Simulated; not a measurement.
# ZrO2: interstitial F, part 2 of 3

Aim: put interstitial F into a supercell of ZrO2 (Pnma host), relax it, and see where its spin, its levels and any extra charge sit.

DFT PBE, scalar-relativistic, plane waves, PAW. Earlier steps stand in the parts before.

**4. The neutral defect**

Contents of input.yaml:

```yaml
crystal:
  lattice:
    - [7.666092, 0.0, 0.0]
    - [0.0, 6.895578, 0.0]
    - [0.0, 0.0, 10.851681]
  atoms:
    - { symbol: Zr, position: [0.8294868712, 0.1225745002, 0.072131626] }
    - { symbol: Zr, position: [0.8264903202, 0.1251819712, 0.5698205561] }
    - { symbol: Zr, position: [0.8294776174, 0.6241129815, 0.0721339275] }
    - { symbol: Zr, position: [0.8264968057, 0.6214515245, 0.5698224021], spin: 0.2 }
    - { symbol: Zr, position: [0.3305892126, 0.12389535, 0.1776017745] }
    - { symbol: Zr, position: [0.3272407829, 0.1259665777, 0.6794528355] }
    - { symbol: Zr, position: [0.3305774381, 0.6228585102, 0.1776297026] }
    - { symbol: Zr, position: [0.3272033854, 0.6207921822, 0.6794779113] }
    - { symbol: Zr, position: [0.6710367997, 0.3733288569, 0.317316118] }
    - { symbol: Zr, position: [0.6700915411, 0.3733450779, 0.8225612844] }
    - { symbol: Zr, position: [0.6703160895, 0.8733772478, 0.3231177677] }
    - { symbol: Zr, position: [0.6642141417, 0.8733846614, 0.8260858246] }
    - { symbol: Zr, position: [0.1699269769, 0.3733762908, 0.4281448607] }
    - { symbol: Zr, position: [0.1677333301, 0.3734136914, 0.9294122023] }
    - { symbol: Zr, position: [0.1680877642, 0.8733632025, 0.4258057924] }
    - { symbol: Zr, position: [0.1694346622, 0.8733541988, 0.9285153489] }
    - { symbol: O, position: [0.1099163049, 0.1236836319, 0.0536267648] }
    - { symbol: O, position: [0.1068274358, 0.126905238, 0.5543682573] }
    - { symbol: O, position: [0.1099252647, 0.6230533952, 0.0536558926] }
    - { symbol: O, position: [0.1067299078, 0.6198795541, 0.5543799862] }
    - { symbol: O, position: [0.356928579, 0.373362587, 0.0647940605] }
    - { symbol: O, position: [0.357733417, 0.3734326844, 0.5654831502] }
    - { symbol: O, position: [0.3560821388, 0.8733872419, 0.0648800276] }
    - { symbol: O, position: [0.3441973266, 0.8733378504, 0.5683177345], spin: 0.06 }
    - { symbol: O, position: [0.8604989598, 0.3733320279, 0.1830842521] }
    - { symbol: O, position: [0.8587262109, 0.3733217238, 0.6835603497] }
    - { symbol: O, position: [0.858516316, 0.8733466523, 0.1850415494] }
    - { symbol: O, position: [0.8775243642, 0.8734810566, 0.700084376], spin: 0.48 }
    - { symbol: O, position: [0.6093886374, 0.1213077293, 0.1925456847] }
    - { symbol: O, position: [0.608730138, 0.1375645977, 0.7030218045] }
    - { symbol: O, position: [0.6093903566, 0.6253709946, 0.1925175654] }
    - { symbol: O, position: [0.6088184261, 0.6091437493, 0.7030553962], spin: 0.2 }
    - { symbol: O, position: [0.3900976717, 0.3734025313, 0.3028208739] }
    - { symbol: O, position: [0.3837107609, 0.3734155723, 0.8067560011] }
    - { symbol: O, position: [0.3912629824, 0.8733303369, 0.3044600726] }
    - { symbol: O, position: [0.3891272013, 0.8733381382, 0.8042417203] }
    - { symbol: O, position: [0.1431850477, 0.1243074784, 0.3144292011] }
    - { symbol: O, position: [0.1393796951, 0.1220604103, 0.8149494549] }
    - { symbol: O, position: [0.1431113108, 0.6224483237, 0.3144458605] }
    - { symbol: O, position: [0.1392760167, 0.6247030738, 0.8149396973] }
    - { symbol: O, position: [0.6445833974, 0.1317288128, 0.4272114134] }
    - { symbol: O, position: [0.6397587087, 0.119404573, 0.9380177566] }
    - { symbol: O, position: [0.6447292924, 0.6149596181, 0.4271771357] }
    - { symbol: O, position: [0.6397535133, 0.6272931111, 0.9380081686] }
    - { symbol: O, position: [0.8896924672, 0.3733073529, 0.4458721479] }
    - { symbol: O, position: [0.8878306024, 0.3733807147, 0.9451497583] }
    - { symbol: O, position: [0.8980285325, 0.8734225607, 0.4409786686] }
    - { symbol: O, position: [0.8900649669, 0.8733334707, 0.9460849808] }
    - { symbol: F, position: [0.6548812634, 0.8733854349, 0.5760049691], spin: 0.17 }
magnetization:
  spin_polarized: true
basis:
  ecutwfc: 420
  fft_grid_basis: typed
kpoints:
  mp_grid: { grid: [2, 2, 1] }
hamiltonian:
  xc: pbe
  pseudopotentials: { kind: paw }
scf:
  occupations: { method: gaussian, width: 0.05 }
output:
  forces: true
  stress: false
  eigenvalues: true
  bader: true
  write_density: true
  volumetric_format: npy
  populations: true
```

On the command line:

```
> dft run input.yaml --threads 4 --pin off --max-ram 10240MiB --backend cpu --events-out ev --progress --plain --runs-dir out
```

The log of the run:

```text
Warning: RAYON_NUM_THREADS=4 ignored (pool sized by the plan → 4); use --threads N
Engine: dft, x86_64-unknown-linux-gnu
Pseudopotentials: kind: paw
Pseudopotential: Zr, paw, valence charge 12, recommended cutoff 420 eV (normal), Zr.paw
Pseudopotential: O, paw, valence charge 6, recommended cutoff 420 eV (normal), O.paw
Pseudopotential: F, paw, valence charge 7, recommended cutoff 420 eV (normal), F.paw
Functional definition: PBE
  parameter kappa = 0.804
  parameter beta = 0.06672455060314922
  exchange = pbe_x(kappa = kappa, mu = beta*pi^2/3)
  correlation = pbe_c(beta = beta)
Crystal: 49 atoms, lattice volume = 573.643 Å³
Basis set: ecut = 420 eV, 11187 PW (Γ), exchange–correlation on 108×96×150 points (8 copies of the dense FFT grid, shifted against one another)
Bands: 246, of which v1, the nominal top of the filled ones, is band 196 counted from 1 (195 counted from 0)
Symmetry: 1 space group operations
Space group: P1 (ITA 1), of the structure as read, at distance tolerance 8.3e-5 Å
Magnetic group: BNS 1.1 (UNI 1), of the structure as read, at distance tolerance 8.3e-5 Å
k-points: 4
Non-local potential: Zr, projectors of the file, l = 0: 3, l = 1: 2, l = 2: 2, l = 3: 2
Non-local potential: O, projectors of the file, l = 0: 2, l = 1: 2, l = 2: 1
Non-local potential: F, projectors of the file, l = 0: 2, l = 1: 2, l = 2: 1
PAW form: soft (Blöchl's): semilocal exchange-correlation on the pseudo side does not see the compensation charge
PAW one-centre angular grid: Zr, 590 points (default); XC on 64 Gauss nodes
PAW one-centre angular grid: O, 110 points (default); XC on 64 Gauss nodes
PAW one-centre angular grid: F, 110 points (default); XC on 64 Gauss nodes
Initial density: superposition of atomic densities (chi_scale 0.1, normalization cell, long waves kept (reshape's long-wave potential 0.62 eV rms))
Starting moments: Σ|m| = 1.11 μB on 5 of 49 sites
Initial wavefunctions: pseudopotential atomic-orbital guess
Functional: x = pbe(κ = 0.804, μ = 0.2195149727645171), c = pbe(β = 0.06672455060314922)
SCF iter   1: F=—  HF=-85991.955213 eV  |F-HF|=—  |Δ(HF+E_count)|=         —  Δρ=5.62e-2 (↑5.18e-2 ↓5.62e-2)  dr2=9.59e1  dr2_m=2.82e-1  M=1.000 μB ∫|m|=1.132 μB  β_m=0.30  ethr=3.10e-3  ⟨swp⟩=6.0  Hψ=7308  notcnv=0  defer=92
Mixer restart at iter 1: flushing history
preconditioner: auto → Resta (q_TF=auto, 2.559 Å⁻¹)  ε∞=6.0  [insulator: Δε(μ)=0.784 eV  Ē_g=11.288 eV  σ=0.050 eV  W_gap=1.00  n_scr=166 (ndim 8)  ℏωp=25.1 eV  f_vac=0.000  D(μ)=0.00/eV (n_scr^D=0)  ε∞_Penn≈6.0]
spin=Collinear: Resta preconditioning applied to the charge; magnetization (m = ρ↑ − ρ↓) channel mixes plain (no charge-response kernel on spin).
SCF iter   2: F=—  HF=-85985.957840 eV  |F-HF|=—  |Δ(HF+E_count)|=    6.00e0  Δρ=2.56e-2 (↑2.16e-2 ↓2.56e-2)  dr2=2.09e1  dr2_m=3.38e-1  M=1.000 μB ∫|m|=1.116 μB  β_m=0.38  ethr=3.10e-3  ⟨swp⟩=3.5  Hψ=3548  notcnv=0  defer=353
SCF iter   3: F=—  HF=-85986.073211 eV  |F-HF|=—  |Δ(HF+E_count)|=   1.15e-1  Δρ=1.46e-2 (↑1.39e-2 ↓1.46e-2)  dr2=6.14e0  dr2_m=6.94e-2  M=1.000 μB ∫|m|=1.098 μB  β_m=0.57  ethr=3.10e-3  ⟨swp⟩=2.4  Hψ=2626  notcnv=0  defer=347
SCF iter   4: F=—  HF=-85988.013803 eV  |F-HF|=—  |Δ(HF+E_count)|=    1.94e0  Δρ=7.03e-3 (↑4.15e-3 ↓7.03e-3)  dr2=5.58e-1  dr2_m=4.39e-2  M=1.000 μB ∫|m|=1.107 μB  β_m=0.65  ethr=1.57e-3  ⟨swp⟩=3.1  Hψ=3430  notcnv=0  defer=344
SCF iter   5: F=—  HF=-85988.237612 eV  |F-HF|=—  |Δ(HF+E_count)|=   2.24e-1  Δρ=3.46e-3 (↑2.14e-3 ↓3.46e-3)  dr2=1.62e-1  dr2_m=1.33e-2  M=1.000 μB ∫|m|=1.115 μB  β_m=0.75  ethr=1.43e-4  ⟨swp⟩=2.5  Hψ=3539  notcnv=0  defer=342
SCF iter   6: F=—  HF=-85988.283106 eV  |F-HF|=—  |Δ(HF+E_count)|=   4.55e-2  Δρ=1.09e-3 (↑1.07e-3 ↓1.09e-3)  dr2=3.00e-2  dr2_m=3.11e-4  M=1.000 μB ∫|m|=1.124 μB  β_m=0.77  ethr=4.14e-5  ⟨swp⟩=2.6  Hψ=3100  notcnv=0  defer=338
SCF iter   7: F=—  HF=-85988.286202 eV  |F-HF|=—  |Δ(HF+E_count)|=   3.10e-3  Δρ=6.43e-4 (↑5.22e-4 ↓6.43e-4)  dr2=7.19e-3  dr2_m=2.43e-4  M=1.000 μB ∫|m|=1.127 μB  β_m=0.75  ethr=7.66e-6  ⟨swp⟩=2.4  Hψ=3298  notcnv=0  defer=335
SCF iter   8: F=—  HF=-85988.288151 eV  |F-HF|=—  |Δ(HF+E_count)|=   1.95e-3  Δρ=3.33e-4 (↑2.36e-4 ↓3.33e-4)  dr2=1.24e-3  dr2_m=1.12e-4  M=1.000 μB ∫|m|=1.127 μB  β_m=0.80  ethr=1.84e-6  ⟨swp⟩=2.0  Hψ=3009  notcnv=0  defer=335
SCF iter   9: F=—  HF=-85988.288940 eV  |F-HF|=—  |Δ(HF+E_count)|=   7.90e-4  Δρ=1.72e-4 (↑1.16e-4 ↓1.72e-4)  dr2=3.65e-4  dr2_m=2.40e-5  M=1.000 μB ∫|m|=1.127 μB  β_m=0.77  ethr=3.17e-7  ⟨swp⟩=2.0  Hψ=3020  notcnv=0  defer=335
SCF iter  10: F=—  HF=-85988.289005 eV  |F-HF|=—  |Δ(HF+E_count)|=   6.50e-5  Δρ=6.60e-5 (↑6.60e-5 ↓6.47e-5)  dr2=6.38e-5  dr2_m=2.88e-6  M=1.000 μB ∫|m|=1.127 μB  β_m=0.74  ethr=9.34e-8  ⟨swp⟩=2.0  Hψ=3020  notcnv=0  defer=335
SCF iter  11: F=—  HF=-85988.288426 eV  |F-HF|=—  |Δ(HF+E_count)|=   5.79e-4  Δρ=2.88e-5 (↑1.92e-5 ↓2.88e-5)  dr2=8.59e-6  dr2_m=9.17e-7  M=1.000 μB ∫|m|=1.127 μB  β_m=0.86  ethr=1.63e-8  ⟨swp⟩=2.0  Hψ=3302  notcnv=0  defer=335
SCF iter  12: F=—  HF=-85988.288433 eV  |F-HF|=—  |Δ(HF+E_count)|=   7.03e-6  Δρ=1.88e-5 (↑1.74e-5 ↓1.88e-5)  dr2=5.79e-6  dr2_m=1.20e-7  M=1.000 μB ∫|m|=1.127 μB  β_m=0.76  ethr=2.20e-9  ⟨swp⟩=2.0  Hψ=3020  notcnv=0  defer=335
SCF iter  13: F=—  HF=-85988.288433 eV  |F-HF|=—  |Δ(HF+E_count)|=   1.50e-7  Δρ=4.58e-6 (↑4.27e-6 ↓4.58e-6)  dr2=3.78e-7  dr2_m=7.61e-9  M=1.000 μB ∫|m|=1.126 μB  β_m=0.78  ethr=1.48e-9  ⟨swp⟩=2.0  Hψ=3004  notcnv=0  defer=335
SCF iter  14: F=—  HF=-85988.288433 eV  |F-HF|=—  |Δ(HF+E_count)|=   1.64e-7  Δρ=2.80e-6 (↑1.79e-6 ↓2.80e-6)  dr2=6.81e-8  dr2_m=7.31e-9  M=1.000 μB ∫|m|=1.126 μB  β_m=0.79  ethr=9.66e-11  ⟨swp⟩=2.0  Hψ=3020  notcnv=0  defer=335
SCF iter  15: F=—  HF=-85988.288433 eV  |F-HF|=—  |Δ(HF+E_count)|=   4.32e-8  Δρ=3.03e-6 (↑8.41e-7 ↓3.03e-6)  dr2=7.38e-8  dr2_m=1.07e-8  M=1.000 μB ∫|m|=1.126 μB  β_m=0.89  ethr=1.74e-11  ⟨swp⟩=10.4  Hψ=9075  notcnv=0
SCF iter  16: F=-85988.288433 eV  HF=-85988.288433 eV  |F-HF|=1.29e-8  |Δ(HF+E_count)|=   5.82e-9  Δρ=1.12e-6 (↑7.83e-7 ↓1.12e-6)  dr2=1.72e-8  dr2_m=4.71e-10  M=1.000 μB ∫|m|=1.126 μB  ethr=1.74e-11  ⟨swp⟩=3.0  Hψ=4511  notcnv=0
SCF 1 converged in 16 iterations: F = -85988.288433 eV  dr2 = 1.72e-8
SCF converged after 16 iterations
Magnetization: 1.0000 μB (196.0000 up, 195.0000 down)
Absolute magnetization: 1.1277 μB (∫|ρ↑−ρ↓|, with the PAW one-centre terms)
Spin contamination: 0.0034 ħ² per cell (⟨S²⟩ above its minimum at these occupations)
Per-site moments (μB) at R_I (Å): [(-0.00040098764245192873, 0.8487929545537952), (-0.0025653496321239827, 0.8595077049813986), (-0.00040031365033181185, 0.8488218354768573), (-0.002559984096561472, 0.8593294957003802), (-7.700422379570236e-5, 0.8522540116369262), (-0.0005637074831015952, 0.8490652820719679), (-7.706234930580019e-5, 0.852354020546901), (-0.0005629601121514384, 0.8491007621967913), (0.00021126068357828513, 0.8485245998402249), (-0.00013780425024198916, 0.861960210862884), (-0.00033102322072045207, 0.8580235104308269), (-0.005575205156764892, 0.8641321130755264), (0.00010786443777279521, 0.8547814813704582), (0.00038047960605769, 0.8515844211349477), (-0.000255359225108239, 0.8468152644642413), (-0.001120386175198784, 0.8491007263033995), (0.0028194477567887594, 0.8906574668587729), (0.014159053785045944, 0.8892075720804928), (0.0028201311507599146, 0.8907031657405012), (0.014132967233723872, 0.8888739456429323), (0.0002509451373261218, 0.8515844211349477), (0.0020762766596899122, 0.8547814813704582), (0.0025882698063449585, 0.8491007263033995), (0.06217034725736763, 0.8468152644642413), (0.006718792126117953, 0.8485245998402249), (0.006612820759354825, 0.861960210862884), (0.015320489728822282, 0.8580235104308269), (0.48303981402409824, 0.8792780279514899), (0.004610527065409595, 0.8803262917456978), (0.005045100781356014, 0.8796393635540811), (0.004617317805213825, 0.8802153830762973), (0.005068612209310344, 0.8795258081516365), (0.0010451541760098495, 0.8907697475602013), (0.010282503999235686, 0.8763059427877727), (0.0029614258400824807, 0.8863827385447511), (0.0008370466623436319, 0.8753755660012701), (0.0017269282901404683, 0.8522540116369262), (0.025289946339931948, 0.8490652820719679), (0.0017333528053771776, 0.852354020546901), (0.0251117648884809, 0.8491007621967913), (0.012495836398016803, 0.8492653148691905), (0.002409782197426324, 0.8487929545537952), (0.01245017100809644, 0.8492018359902), (0.0024209686048395577, 0.8488218354768573), (0.017246989850512085, 0.8897209856550574), (0.002964243971761541, 0.8804656209627978), (0.008077886920333323, 0.8566948518435571), (0.046572309120434856, 0.886934271195287), (0.17077430338683097, 0.8967637133081384)]
Free energy (F): -85988.288433 eV
Harris-Foulkes:  -85988.288433 eV  (|F-HF|=1.29e-8)
Internal energy: -85988.288430 eV  (E = F + TS)
E sigma→0 (E₀):  -85988.288432 eV
Entropy (-TS):   -0.000003 eV (-0.000 meV/atom)
Fermi energy:    10.240033 eV
--- Per-component energies (eV) ---
  E_band       = -1511.901737
  E_kinetic    = 11211.645175
  E_local      = -21414.179691  (includes V_loc(G=0)·N_el)
  E_nonlocal   = 2818.391577
  E_hartree    = 7281.716527
  E_xc         = -5069.190688
  E_vxc        = -6224.470851  (∫ρ·V_xc dr)
  E_paw        = -52503.273210  (= ΣΔE_a)
  E_vpaw       = -2466.802185  (= ΣTr[D̂ρ^β])
  E_aug_tail   = 0.081781  (compensation charges beyond the density's cutoff)
  E_ewald      = -28313.479900
  E_smearing   = -0.000003  (= −TS)
  E_closure    = -0.000000  (closes the sum)
  Σ components = -85988.288433   (vs F -85988.288433, Δ=0.00e0)
--- Forces (eV/Å), atoms counted from 1 ---
  atom   1  Zr     0.00342184     0.00542078     0.00175622
  atom   2  Zr    -0.01230197     0.01798784     0.01771505
  atom   3  Zr    -0.00045934    -0.00505850     0.00020857
  atom   4  Zr    -0.01412153    -0.01046876     0.02082418
  atom   5  Zr     0.00302021    -0.01468814     0.01337556
  atom   6  Zr     0.00453517    -0.00358397    -0.00283819
  atom   7  Zr     0.00516541     0.01402789     0.01253759
  atom   8  Zr     0.00759364     0.00369939    -0.00406250
  atom   9  Zr    -0.01611356     0.00135267    -0.00557094
  atom  10  Zr    -0.00162723     0.00342292    -0.01850197
  atom  11  Zr    -0.01184574    -0.00261164     0.01653103
  atom  12  Zr     0.00104050    -0.00512438    -0.00126002
  atom  13  Zr     0.00900225    -0.00097718     0.00364702
  atom  14  Zr    -0.00355575    -0.00486252    -0.01688426
  atom  15  Zr     0.01307410     0.00201025     0.00320048
  atom  16  Zr    -0.00519979     0.00393119    -0.00381417
  atom  17  O      0.00387534     0.00182934     0.00544337
  atom  18  O     -0.00120631    -0.00501838    -0.00123602
  atom  19  O      0.00501316    -0.00174958     0.00363173
  atom  20  O      0.00281913     0.00254008    -0.00041589
  atom  21  O      0.00361166     0.00096522     0.00160298
  atom  22  O     -0.00320923    -0.00150202    -0.00423772
  atom  23  O      0.00202179    -0.00170105    -0.00343056
  atom  24  O      0.00222650     0.00098215     0.00234992
  atom  25  O      0.00417108    -0.00005812     0.00117395
  atom  26  O      0.00443462     0.00007160     0.00237635
  atom  27  O     -0.00170136     0.00132817     0.00058689
  atom  28  O     -0.00332829    -0.00400108    -0.00306637
  atom  29  O      0.00272712     0.00033987    -0.00149211
  atom  30  O     -0.00166013     0.01113659     0.00294109
  atom  31  O      0.00192194     0.00085693     0.00132511
  atom  32  O     -0.00440295    -0.00684633    -0.00245771
  atom  33  O     -0.00109655    -0.00046224    -0.00176666
  atom  34  O     -0.00217020    -0.00085699     0.00165271
  atom  35  O     -0.00470778     0.00019042    -0.00515445
  atom  36  O     -0.00411949     0.00030183    -0.00654672
  atom  37  O     -0.00195194     0.00394335    -0.00035311
  atom  38  O      0.00183240    -0.00305194    -0.00402614
  atom  39  O     -0.00001777    -0.00530687    -0.00189264
  atom  40  O      0.00412709     0.00203567    -0.00390994
  atom  41  O      0.00352707    -0.00114293    -0.00813649
  atom  42  O     -0.00339658     0.00065462     0.00154477
  atom  43  O     -0.00002438     0.00480225    -0.00613658
  atom  44  O     -0.00264750     0.00140734     0.00241319
  atom  45  O      0.00371852     0.00021972     0.00685457
  atom  46  O     -0.00314394    -0.00167117     0.00348117
  atom  47  O      0.00193817    -0.00040196    -0.00629116
  atom  48  O     -0.00261586     0.00155616     0.00157503
  atom  49  F      0.01172148    -0.00587523    -0.01528066
  max |Σ_I F_I| component: 8.50e-5 eV/Å
--- Band table (eV; the first three rows and the last of 8) ---
[... 4 lines left out ...]
--- Löwdin populations: 49 sites ---
  site symbol       q [e]    m [muB]
     0     Zr     10.5678    -0.0020
     1     Zr     10.5438    -0.0117
     2     Zr     10.5678    -0.0020
     3     Zr     10.5437    -0.0116
     4     Zr     10.5584    -0.0004
     5     Zr     10.5492    -0.0027
     6     Zr     10.5584    -0.0004
     7     Zr     10.5492    -0.0027
     8     Zr     10.5825    -0.0012
     9     Zr     10.5631    -0.0011
    10     Zr     10.5431    -0.0028
    11     Zr     10.5450    -0.0185
    12     Zr     10.5566    -0.0006
    13     Zr     10.5627    -0.0005
    14     Zr     10.5674    -0.0020
    15     Zr     10.5660    -0.0055
    16      O      6.6844     0.0033
    17      O      6.6831     0.0157
    18      O      6.6844     0.0033
    19      O      6.6831     0.0157
    20      O      6.6485     0.0003
    21      O      6.6488     0.0024
    22      O      6.6492     0.0028
    23      O      6.6196     0.0690
    24      O      6.6483     0.0079
    25      O      6.6509     0.0077
    26      O      6.6484     0.0166
    27      O      6.5175     0.5440
    28      O      6.6814     0.0051
    29      O      6.6759     0.0056
    30      O      6.6814     0.0052
    31      O      6.6759     0.0057
    32      O      6.6864     0.0011
    33      O      6.6796     0.0113
    34      O      6.6905     0.0034
    35      O      6.6800     0.0008
    36      O      6.6503     0.0021
    37      O      6.6433     0.0272
    38      O      6.6503     0.0021
    39      O      6.6433     0.0270
    40      O      6.6292     0.0129
    41      O      6.6494     0.0028
    42      O      6.6292     0.0129
    43      O      6.6495     0.0028
    44      O      6.6679     0.0192
    45      O      6.6849     0.0033
    46      O      6.6733     0.0093
    47      O      6.6685     0.0500
    48      F      7.3445     0.1718
  spilling = 0.004282 (of n_electrons = 391.000000)
--- Bader charges: 49 sites ---
  site symbol  charge [e]  shift [e]    m [muB]
     0     Zr      2.5790     0.0001    -0.0008
     1     Zr      2.5960     0.0004    -0.0053
     2     Zr      2.5790     0.0001    -0.0008
     3     Zr      2.5959     0.0004    -0.0053
     4     Zr      2.5846     0.0000    -0.0001
     5     Zr      2.5844     0.0000    -0.0009
     6     Zr      2.5846     0.0000    -0.0001
     7     Zr      2.5844     0.0000    -0.0009
     8     Zr      2.5783     0.0004     0.0000
     9     Zr      2.5885     0.0001    -0.0004
    10     Zr      2.5938     0.0000    -0.0010
    11     Zr      2.5905     0.0000    -0.0104
    12     Zr      2.5845     0.0000     0.0002
    13     Zr      2.5825     0.0000     0.0006
    14     Zr      2.5828     0.0002    -0.0005
    15     Zr      2.5813     0.0001    -0.0026
    16      O     -1.3178     0.0003     0.0029
    17      O     -1.3063     0.0003     0.0145
    18      O     -1.3178     0.0003     0.0029
    19      O     -1.3063     0.0003     0.0144
    20      O     -1.2630     0.0003     0.0002
    21      O     -1.2633     0.0003     0.0022
    22      O     -1.2628     0.0003     0.0028
    23      O     -1.2143     0.0004     0.0678
    24      O     -1.2652     0.0003     0.0071
    25      O     -1.2546     0.0002     0.0069
    26      O     -1.2576     0.0003     0.0161
    27      O     -0.9725     0.0002     0.5219
    28      O     -1.3140     0.0002     0.0048
    29      O     -1.2971     0.0002     0.0045
    30      O     -1.3139     0.0002     0.0048
    31      O     -1.2971     0.0002     0.0045
    32      O     -1.3178     0.0003     0.0010
    33      O     -1.3092     0.0003     0.0107
    34      O     -1.3213     0.0003     0.0029
    35      O     -1.3171     0.0002     0.0006
    36      O     -1.2646     0.0003     0.0019
    37      O     -1.2492     0.0003     0.0268
    38      O     -1.2646     0.0003     0.0019
    39      O     -1.2493     0.0003     0.0266
    40      O     -1.2414     0.0004     0.0129
    41      O     -1.2609     0.0003     0.0024
    42      O     -1.2414     0.0004     0.0129
    43      O     -1.2608     0.0003     0.0024
    44      O     -1.2979     0.0003     0.0180
    45      O     -1.3195     0.0002     0.0030
    46      O     -1.2961     0.0001     0.0079
    47      O     -1.2917     0.0003     0.0480
    48      F     -0.6438     0.0001     0.1699
  estimated error of the sums over rays = 5.9e-4 e
```

Wall time 2.4 min (4 threads of Intel Xeon Platinum 8488C (Sapphire Rapids), shared host); peak memory 3.1 GiB.

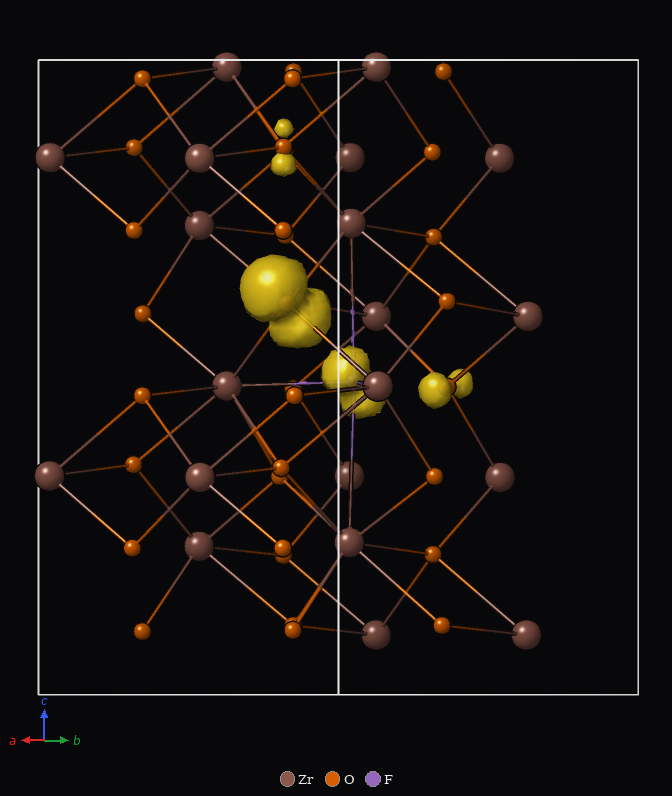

Spin density (up less down): yellow surfaces at +0.08 (nothing reaches −0.08) e/Å³, in the supercell (defect at the centre) seen along [110].

How large is the moment, and where does it sit?

The supercell carries 1.0 μB. The unpaired spin is localised: about 80 % lies on the atoms within 3.2 Å of the site, which are 25 % of all atoms; mostly on one O atom 2.1 Å from the site (50 %), the F atom at the site (15 %) and one O atom 2.5 Å from the site (under 10 %).

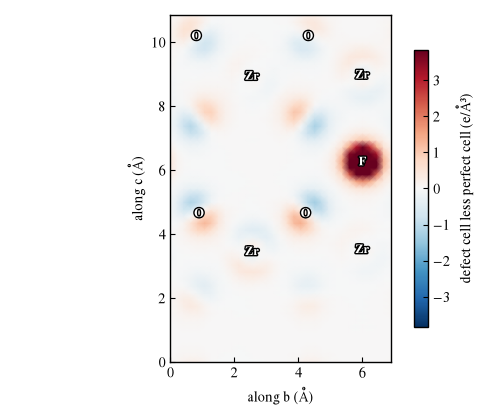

Density of the defect cell less that of the perfect one in a lattice plane of the grid's cell (edges 6.90 and 10.85 Å, at 0.655 of the third edge), which holds Zr and O and F; moved atoms show as pairs of gain and loss.

(Part 2 of 3 ends here.)
